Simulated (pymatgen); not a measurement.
# Simulated X-ray powder pattern of CsBr

CsBr is cubic, space group Pm3̄m (No. 221). This is a computed pattern, not a measured one: kinematic X-ray intensities for Cu Kα₁ radiation (1.5406 Å) from 0° to 120°, with the atoms at rest and neutral spherical atoms. Lines under 2 % of the strongest are left out.

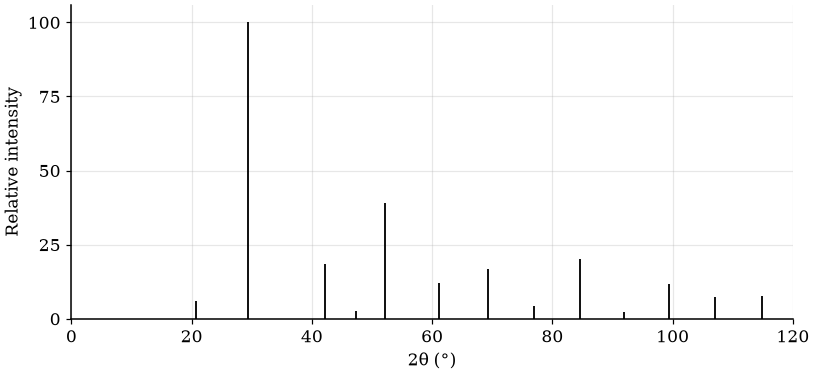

**Which spacing of lattice planes gives the strongest line?** d = λ / (2 sin θ) = 1.5406 / (2 × sin 14.725°) = 3.031 Å; the planes are (110).

**Where would the line at 52.24° stand with Cr Kα radiation (2.291 Å)?** The spacing stays at 1.750 Å, so sin θ = 2.291 / (2 × 1.750) = 0.6546 and 2θ = 81.8°.

**The line at 52.24° is (211). How long is the edge of the cubic cell?** a = d√6 = 1.750 × 2.449 = 4.29 Å.

The run (pymatgen, X-ray powder pattern, CsBr) took 1.3 s on 1 thread of Arm Neoverse V2, shared host.
